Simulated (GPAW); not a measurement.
# Ca3GeS (model structure): what the settings do to the optical spectrum

Aim: to see which settings the spectrum of Ca3GeS (model structure) depends on, and what each costs. The structure is a model built here, which may or may not match a known phase. It was built so: All O replaced by S and Sn replaced by Ge in the Pm-3m structure of Ca3SnO. The cell given below was relaxed beforehand with the unnamed code.

Program: GPAW 26.7.0. Level of theory: DFT, PBE, plane-wave PAW (GPAW data sets), scalar-relativistic, RPA, optical limit. Results are calculated unless marked as measured.

## (1) Set-up

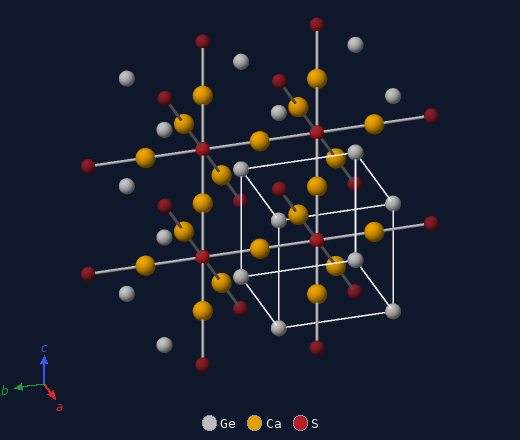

The cell as given, from a free direction (germanium light grey, calcium orange, sulfur red). 1×2×2 cells are drawn. Some periodic images of atoms are drawn too.

Coordinates:

```
Ge Ca S
1.0
     5.25603    0.00000    0.00000
     0.00000    5.25603    0.00000
     0.00000    0.00000    5.25603
Ge Ca S
1 3 1
Direct
  0.00000 0.00000 0.00000
  0.50000 0.50000 0.00000
  0.50000 0.00000 0.50000
  0.00000 0.50000 0.50000
  0.50000 0.50000 0.50000
```

## (2) Ground state

The self-consistent density comes first; it also tells whether there is a gap, which decides the occupations and the need for a Drude term.

This step: DFT, PBE, plane-wave PAW (GPAW data sets), scalar-relativistic, ground state (GPAW 26.7.0).

The input, gs.py:

```python
from ase import Atoms
from ase.dft.bandgap import bandgap
from gpaw import GPAW, PW, FermiDirac

atoms = Atoms(['Ge', 'Ca', 'Ca', 'Ca', 'S'],
              cell=[[5.25602767, 0.00000000, 0.00000000],
                    [0.00000000, 5.25602767, 0.00000000],
                    [0.00000000, 0.00000000, 5.25602767]],
              scaled_positions=[[1.00000000, 0.00000000, 0.00000000],
                                [0.50000000, 0.50000000, 1.00000000],
                                [0.50000000, 0.00000000, 0.50000000],
                                [0.00000000, 0.50000000, 0.50000000],
                                [0.50000000, 0.50000000, 0.50000000]],
              pbc=[True, True, True])
atoms.calc = GPAW(mode=PW(500), xc='PBE', kpts={'size': (4, 4, 4), 'gamma': True},
                  occupations=FermiDirac(0.05), maxiter=150, txt='gs.txt')
print('energy (eV)', atoms.get_potential_energy())
print('Fermi level (eV)', atoms.calc.get_fermi_level())
print('valence electrons', atoms.calc.get_number_of_electrons())
print('gap (eV)', bandgap(atoms.calc, output=None)[0])
print('direct gap (eV)', bandgap(atoms.calc, direct=True, output=None)[0])
atoms.calc.write('gs.gpw')
```

Command:

```bash
OMP_NUM_THREADS=1 python gs.py
```

Numbers of over 12 decimals in the logs are rounded to 6 here.

The program printed:

```text
__  _  _
 | _ |_)|_||  |
 |__||  | ||/\| - 26.7.0

Versions:
  Python: 3.12.14
  ASE:    3.29.0
  Numpy:  2.5.5
  Scipy:  1.18.1
  Libxc:  7.0.0

Input parameters:
  mode=PW(ecut=500.0),
  kpts=MonkhorstPack(size=(4, 4, 4), gamma=True),
  maxiter=150,
  occupations=Occupations(name='fermi-dirac', width=0.05, fixmagmom=False),
  xc=XC(name='PBE')

Diagonalizing LCAO Hamiltonian
Converting LCAO to pw mode
[...]
| band index |      eig [eV] | occ [0-2] |
|          0 |       -36.859 |     2.000 |
|        ... |               |           |
|         13 |        -2.371 |     2.000 |
|         14 |         0.684 |     2.000 |
[...]
|         21 |         5.244 |     0.337 |
|         22 |         5.244 |     0.337 |

No gap
No difference between direct/indirect transitions

--- standard output ---
energy (eV) -19.346918
Fermi level (eV) 5.164187
valence electrons 40.0
gap (eV) 0.0
direct gap (eV) 0.0
[key lines of the parts left out:]
Converged in 13 steps
Free energy:     -19.349617
dipole moment: (-0.173174, -34.520423, 0.173505)  # |e|*Ang
```

It took 9.2 s on 1 thread of AMD EPYC 9R45, shared host; peak memory 0.18 GiB.

This step gave:

```
energy       : -19.35 eV
Fermi energy : 5.164 eV
electrons    : 40
```

There are states at the Fermi level within the smearing, so the occupations stay smeared and the carriers get a Drude term.

## (3) Bands for the response

The response needs many more empty bands than the density does.

This step: DFT, PBE, plane-wave PAW (GPAW data sets), scalar-relativistic, bands at fixed density (GPAW 26.7.0).

The input, nscf.py:

```python
from ase.dft.bandgap import bandgap
from gpaw import GPAW, FermiDirac

calc = GPAW('gs.gpw').fixed_density(kpts={'size': (6, 6, 6), 'gamma': True}, nbands=45, convergence={'bands': 39},
                                    occupations=FermiDirac(0.05), txt='nscf.txt')
print('gap (eV)', bandgap(calc, output=None)[0])
print('direct gap (eV)', bandgap(calc, direct=True, output=None)[0])
calc.write('full.gpw', mode='all')
```

Command:

```bash
OMP_NUM_THREADS=1 python nscf.py
```

The program printed:

```text
Diagonalizing LCAO Hamiltonian
Converting LCAO to pw mode
convergence criteria:
- Maximum integral of absolute [eigenst]ate change: 4e-08 eV^2 / valence electron
maximum number of iterations: 150

SCF iterations
|iter     |      energy | eigst |  dens |
|iter:   1||             | +3.01 |       |
|iter:   2||             | +1.64 |       |
|iter:   3||             | +0.88 |       |
[...]
|iter:  11||             | -6.13 |       |
|iter:  12||             | -6.93 |       |
|iter:  13||             | -7.46c|       |
SCF steps: 13
  __  _  _
 | _ |_)|_||  |
 |__||  | ||/\| - 26.7.0

Versions:
  Python: 3.12.14
  ASE:    3.29.0
  Numpy:  2.5.5
  Scipy:  1.18.1
  Libxc:  7.0.0

Input parameters:
  mode=PW(ecut=500.0),
  convergence={'bands': 39},
  gpts=array([28, 28, 28]),
  kpts=MonkhorstPack(size=(6, 6, 6), gamma=True),
  maxiter=150,
  nbands=45,
  occupations=Occupations(name='fermi-dirac', width=0.05, fixmagmom=False),
  parallel={},
  xc=XC(name='PBE')

--- standard output ---
gap (eV) 0.0
direct gap (eV) 0.0
```

Wall time 28 s (1 thread); peak memory 0.25 GiB.

## (4) Dielectric function, RPA

Transitions between filled and empty bands, summed over the zone, give the optical response, so mesh, band count and broadening shape it.

The induced potential is part of this response.

This step: DFT, PBE, plane-wave PAW (GPAW data sets), scalar-relativistic, RPA, optical limit (GPAW 26.7.0).

The input, df.py:

```python
from gpaw.response.df import DielectricFunction

df = DielectricFunction('full.gpw', frequencies={'type': 'nonlinear', 'domega0': 0.03, 'omega2': 8},
                        ecut=80,
                        eta=0.1,
                        nbands=39,
                        rate=0.05,
                        txt='df.txt')
for direction in ['x']:
    df.get_dielectric_function(xc='RPA', direction=direction, filename=f'df_{direction}.csv')
```

Command:

```bash
OMP_NUM_THREADS=1 python df.py
```

The program printed:

```text
Using integrator: PointIntegrator
NonLinearFrequencyDescriptor(from 0.000 to 49.084 eV, 463 points)
Nonperiodic BCs:  [False False False]
Using integrator: PointIntegrator
NonLinearFrequencyDescriptor(from 0.000 to 49.084 eV, 463 points)
Nonperiodic BCs:  [False False False]
Using integrator: PointIntegrator

Calculating chi0 body with:
    Ground state adapter containing:
    Number of spins: 1
    Number of kpoints: 216
    Number of irreducible kpoints: 20
    Number of completely occupied states: 17
    Number of partially occupied states: 26

[...]
Integral kind: spectral function wings

Calculating drude chi0 with:
    Number of frequency points:463
    Plasma frequency decay rate: 0.05 eV

    Ground state adapter containing:
    Number of spins: 1
    Number of kpoints: 216
    Number of irreducible kpoints: 20
    Number of completely occupied states: 17
    Number of partially occupied states: 26

Symmetries of q_c:
    Direct symmetries (Uq -> q): 48
    Indirect symmetries (TUq -> q): 0
In total 48 allowed symmetries.

20 groups of equivalent kpoints. 90.740741% reduction.

Integral kind: intraband
Plasma frequency:
[[0.21+0.j 0.  +0.j 0.  +0.j]
 [0.  +0.j 0.21+0.j 0.  +0.j]
 [0.  +0.j 0.  +0.j 0.21+0.j]]
```

The job ended after 15 s (1 thread; peak memory 1.6 GiB).

The Im ε, E ∥ x has structure finer than the step of the table below, so its rows give means over 0.5 eV, whole bins alone (the curve runs from 0.305 to 9.22 eV). Peaks (eV: height): 0.72: 24.5, 1.52: 16.0, 1.99: 16.8, 2.82: 11.9.

Sum at mesh points, not converged in k. The Im ε, E ∥ x by photon energy; means over each step:

```
photon energy (eV)  Im ε, E ∥ x
               1.0         14.0
               1.5         12.9
               2.0         13.2
               2.5         8.21
               3.0         9.17
               3.5         6.39
               4.0         4.30
               4.5         3.99
               5.0         4.49
               5.5         2.98
               6.0         2.23
               6.5         1.76
               7.0         2.02
               7.5         1.79
               8.0         2.19
               8.5         1.42
```

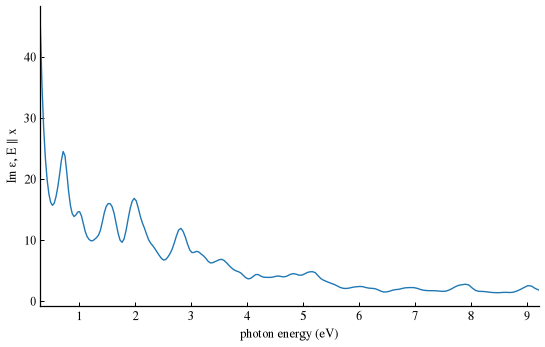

Im ε, E ∥ x, plotted against photon energy.

## (5) Local-field cutoff, 100 eV

Local fields come from the short-wavelength part of the response; the cutoff sets how many plane waves describe it.

df.py: that of step 4 with these lines changed.

```diff
@@ -3,3 +3,3 @@
 df = DielectricFunction('full.gpw', frequencies={'type': 'nonlinear', 'domega0': 0.03, 'omega2': 8},
-                        ecut=80,
+                        ecut=100,
                         eta=0.1,
```

Command:

```bash
OMP_NUM_THREADS=1 python df.py
```

The program printed:

```text
Using integrator: PointIntegrator
NonLinearFrequencyDescriptor(from 0.000 to 49.084 eV, 463 points)
Nonperiodic BCs:  [False False False]
Using integrator: PointIntegrator
NonLinearFrequencyDescriptor(from 0.000 to 49.084 eV, 463 points)
Nonperiodic BCs:  [False False False]
Using integrator: PointIntegrator

Calculating chi0 body with:
    Ground state adapter containing:
    Number of spins: 1
    Number of kpoints: 216
    Number of irreducible kpoints: 20
    Number of completely occupied states: 17
    Number of partially occupied states: 26

[...]
Integral kind: spectral function wings

Calculating drude chi0 with:
    Number of frequency points:463
    Plasma frequency decay rate: 0.05 eV

    Ground state adapter containing:
    Number of spins: 1
    Number of kpoints: 216
    Number of irreducible kpoints: 20
    Number of completely occupied states: 17
    Number of partially occupied states: 26

Symmetries of q_c:
    Direct symmetries (Uq -> q): 48
    Indirect symmetries (TUq -> q): 0
In total 48 allowed symmetries.

20 groups of equivalent kpoints. 90.740741% reduction.

Integral kind: intraband
Plasma frequency:
[[0.21+0.j 0.  +0.j 0.  +0.j]
 [0.  +0.j 0.21+0.j 0.  +0.j]
 [0.  +0.j 0.  +0.j 0.21+0.j]]
```

Elapsed: 23 s, on 1 thread; peak memory 2.7 GiB.

The Im ε has structure finer than the step of the table below, so its rows give means over 0.5 eV, whole bins alone (the curve runs from 0.305 to 9.22 eV). Peaks (eV: height): base run 0.72: 24.5, 1.52: 16.0, 1.99: 16.8, 2.82: 11.9; local-field cutoff, 100 eV 0.72: 24.5, 1.52: 16.0, 1.99: 16.8, 2.82: 11.9.

The runs together. The Im ε by photon energy; means over each step:

```csv
photon energy (eV),base run,"local-field cutoff, 100 eV"
1.0,14.0,14.0
1.5,12.9,12.9
2.0,13.2,13.2
2.5,8.21,8.21
3.0,9.17,9.16
3.5,6.39,6.38
4.0,4.30,4.30
4.5,3.99,3.99
5.0,4.49,4.49
5.5,2.98,2.97
6.0,2.23,2.23
6.5,1.76,1.76
7.0,2.02,2.02
7.5,1.79,1.78
8.0,2.19,2.18
8.5,1.42,1.42
```

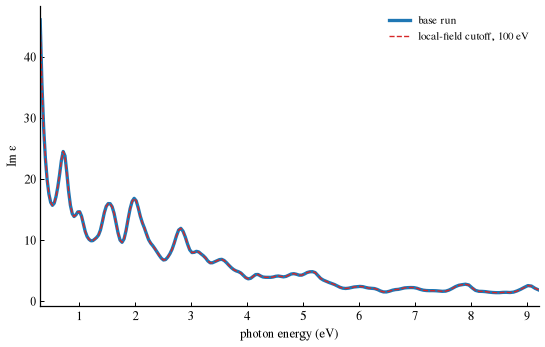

Im ε against photon energy.

## (6) Tetrahedron sum

Tetrahedron integration interpolates energies linearly between mesh points.

df.py: that of step 5 with these lines changed.

```diff
@@ -3,5 +3,6 @@
 df = DielectricFunction('full.gpw', frequencies={'type': 'nonlinear', 'domega0': 0.03, 'omega2': 8},
-                        ecut=100,
+                        ecut=80,
                         eta=0.1,
                         nbands=39,
+                        integrationmode='tetrahedron integration',
                         rate=0.05,
```

Command:

```bash
OMP_NUM_THREADS=1 python df.py
```

The program printed:

```text
Using integrator: TetrahedronIntegrator
NonLinearFrequencyDescriptor(from 0.000 to 49.084 eV, 463 points)
Nonperiodic BCs:  [False False False]
Using integrator: TetrahedronIntegrator
NonLinearFrequencyDescriptor(from 0.000 to 49.084 eV, 463 points)
Nonperiodic BCs:  [False False False]
Using integrator: TetrahedronIntegrator

Calculating chi0 body with:
    Ground state adapter containing:
    Number of spins: 1
    Number of kpoints: 216
    Number of irreducible kpoints: 20
    Number of completely occupied states: 17
    Number of partially occupied states: 26

[...]
In total 48 allowed symmetries.

20 groups of equivalent kpoints. 90.740741% reduction.

Calculating drude chi0 with:
    Number of frequency points:463
    Plasma frequency decay rate: 0.05 eV

    Ground state adapter containing:
    Number of spins: 1
    Number of kpoints: 216
    Number of irreducible kpoints: 20
    Number of completely occupied states: 17
    Number of partially occupied states: 26

Symmetries of q_c:
    Direct symmetries (Uq -> q): 48
    Indirect symmetries (TUq -> q): 0
In total 48 allowed symmetries.

20 groups of equivalent kpoints. 90.740741% reduction.

Plasma frequency:
[[0.01+0.j 0.  +0.j 0.  +0.j]
 [0.  +0.j 0.01+0.j 0.  +0.j]
 [0.  +0.j 0.  +0.j 0.01+0.j]]
```

Run time: 18 s. Hardware: 1 thread; peak memory 1.6 GiB.

The tetrahedron sum gives smoother curves; where it departs from the point sum, at least one of the two isn't converged on this mesh.

The Im ε has structure finer than the step of the table below, so its rows give means over 0.5 eV, whole bins alone (the curve runs from 0.305 to 9.22 eV). Peaks (eV: height): base run 0.72: 24.5, 1.52: 16.0, 1.99: 16.8, 2.82: 11.9; tetrahedron sum 0.68: 431.

The runs together. Table of Im ε by photon energy; means over each step:

```csv
photon energy (eV),base run,tetrahedron sum
1.0,14.0,317
1.5,12.9,149
2.0,13.2,53.2
2.5,8.21,22.4
3.0,9.17,13.6
3.5,6.39,8.14
4.0,4.30,5.52
4.5,3.99,4.62
5.0,4.49,4.99
5.5,2.98,3.45
6.0,2.23,2.45
6.5,1.76,2.05
7.0,2.02,2.09
7.5,1.79,1.94
8.0,2.19,2.18
8.5,1.42,1.59
```

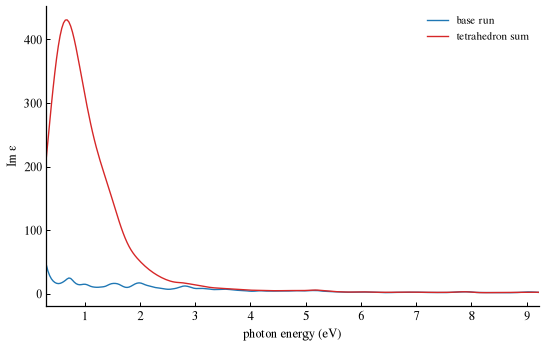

Im ε, plotted against photon energy.

## (7) ALDA kernel

The adiabatic LDA kernel adds short-range exchange and correlation to the response; in crystals it binds no excitons.

This step: DFT, PBE, plane-wave PAW (GPAW data sets), scalar-relativistic, linear-response TDDFT with the ALDA kernel, optical limit (GPAW 26.7.0).

The input, df.py:

```python
from gpaw.response.df import DielectricFunction

df = DielectricFunction('full.gpw', frequencies={'type': 'nonlinear', 'domega0': 0.03, 'omega2': 8},
                        ecut=80,
                        eta=0.1,
                        nbands=39,
                        rate=0.05,
                        txt='df.txt')
for direction in ['x']:
    df.get_dielectric_function(xc='ALDA', direction=direction, filename=f'df_{direction}.csv')
```

Command:

```bash
OMP_NUM_THREADS=1 python df.py
```

The program printed:

```text
Using integrator: PointIntegrator
NonLinearFrequencyDescriptor(from 0.000 to 49.084 eV, 463 points)
Nonperiodic BCs:  [False False False]
Using integrator: PointIntegrator
NonLinearFrequencyDescriptor(from 0.000 to 49.084 eV, 463 points)
Nonperiodic BCs:  [False False False]
Using integrator: PointIntegrator

Calculating chi0 body with:
    Ground state adapter containing:
    Number of spins: 1
    Number of kpoints: 216
    Number of irreducible kpoints: 20
    Number of completely occupied states: 17
    Number of partially occupied states: 26

[...]
Integral kind: spectral function wings

Calculating drude chi0 with:
    Number of frequency points:463
    Plasma frequency decay rate: 0.05 eV

    Ground state adapter containing:
    Number of spins: 1
    Number of kpoints: 216
    Number of irreducible kpoints: 20
    Number of completely occupied states: 17
    Number of partially occupied states: 26

Symmetries of q_c:
    Direct symmetries (Uq -> q): 48
    Indirect symmetries (TUq -> q): 0
In total 48 allowed symmetries.

20 groups of equivalent kpoints. 90.740741% reduction.

Integral kind: intraband
Plasma frequency:
[[0.21+0.j 0.  +0.j 0.  +0.j]
 [0.  +0.j 0.21+0.j 0.  +0.j]
 [0.  +0.j 0.  +0.j 0.21+0.j]]
```

The job ended after 28 s (1 thread; peak memory 2.5 GiB).

The Im ε has structure finer than the step of the table below, so its rows give means over 0.5 eV, whole bins alone (the curve runs from 0.305 to 9.22 eV). Peaks (eV: height): base run 0.72: 24.5, 1.52: 16.0, 1.99: 16.8, 2.82: 11.9; ALDA kernel 0.72: 26.1, 1.52: 18.3, 1.95: 18.8, 2.78: 14.2.

The runs together. The Im ε by photon energy; means over each step:

```csv
photon energy (eV),base run,ALDA kernel
1.0,14.0,15.0
1.5,12.9,14.6
2.0,13.2,14.7
2.5,8.21,9.59
3.0,9.17,10.0
3.5,6.39,6.35
4.0,4.30,4.18
4.5,3.99,3.96
5.0,4.49,4.39
5.5,2.98,2.66
6.0,2.23,2.12
6.5,1.76,1.71
7.0,2.02,2.00
7.5,1.79,1.97
8.0,2.19,2.23
8.5,1.42,1.60
```

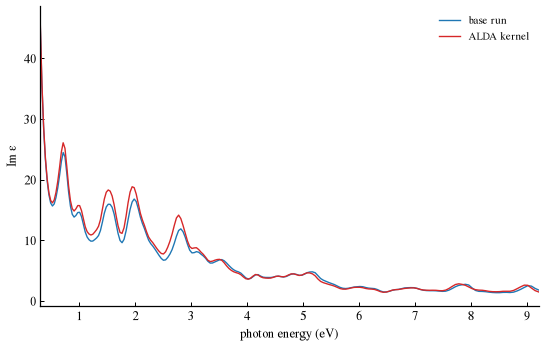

Im ε against photon energy.

## (8) Carrier damping, 0.01 eV

The carriers' scattering rate is a typed number in the Drude term.

This step: DFT, PBE, plane-wave PAW (GPAW data sets), scalar-relativistic, RPA, optical limit (GPAW 26.7.0).

The input, df.py:

```python
from gpaw.response.df import DielectricFunction

df = DielectricFunction('full.gpw', frequencies={'type': 'nonlinear', 'domega0': 0.03, 'omega2': 8},
                        ecut=80,
                        eta=0.1,
                        nbands=39,
                        rate=0.01,
                        txt='df.txt')
for direction in ['x']:
    df.get_dielectric_function(xc='RPA', direction=direction, filename=f'df_{direction}.csv')
```

Command:

```bash
OMP_NUM_THREADS=1 python df.py
```

The program printed:

```text
Using integrator: PointIntegrator
NonLinearFrequencyDescriptor(from 0.000 to 49.084 eV, 463 points)
Nonperiodic BCs:  [False False False]
Using integrator: PointIntegrator
NonLinearFrequencyDescriptor(from 0.000 to 49.084 eV, 463 points)
Nonperiodic BCs:  [False False False]
Using integrator: PointIntegrator

Calculating chi0 body with:
    Ground state adapter containing:
    Number of spins: 1
    Number of kpoints: 216
    Number of irreducible kpoints: 20
    Number of completely occupied states: 17
    Number of partially occupied states: 26

[...]
Integral kind: spectral function wings

Calculating drude chi0 with:
    Number of frequency points:463
    Plasma frequency decay rate: 0.01 eV

    Ground state adapter containing:
    Number of spins: 1
    Number of kpoints: 216
    Number of irreducible kpoints: 20
    Number of completely occupied states: 17
    Number of partially occupied states: 26

Symmetries of q_c:
    Direct symmetries (Uq -> q): 48
    Indirect symmetries (TUq -> q): 0
In total 48 allowed symmetries.

20 groups of equivalent kpoints. 90.740741% reduction.

Integral kind: intraband
Plasma frequency:
[[0.21+0.j 0.  +0.j 0.  +0.j]
 [0.  +0.j 0.21+0.j 0.  +0.j]
 [0.  +0.j 0.  +0.j 0.21+0.j]]
```

The job ended after 14 s (1 thread; peak memory 1.6 GiB).

(Part 1 of 2 ends here.)

[Machine, clock and banner lines and Python warnings are left out of the logs.]

[Logs are printed without paths, hosts, clocks, repeated set-up lines and the standing remarks that a program may print on its own settings, such as how far it seeks lower states.]

[Hosts, paths, dates, database ids (printed as entryN), source tags and the programs' standing remarks are cut or masked in the printed files.]
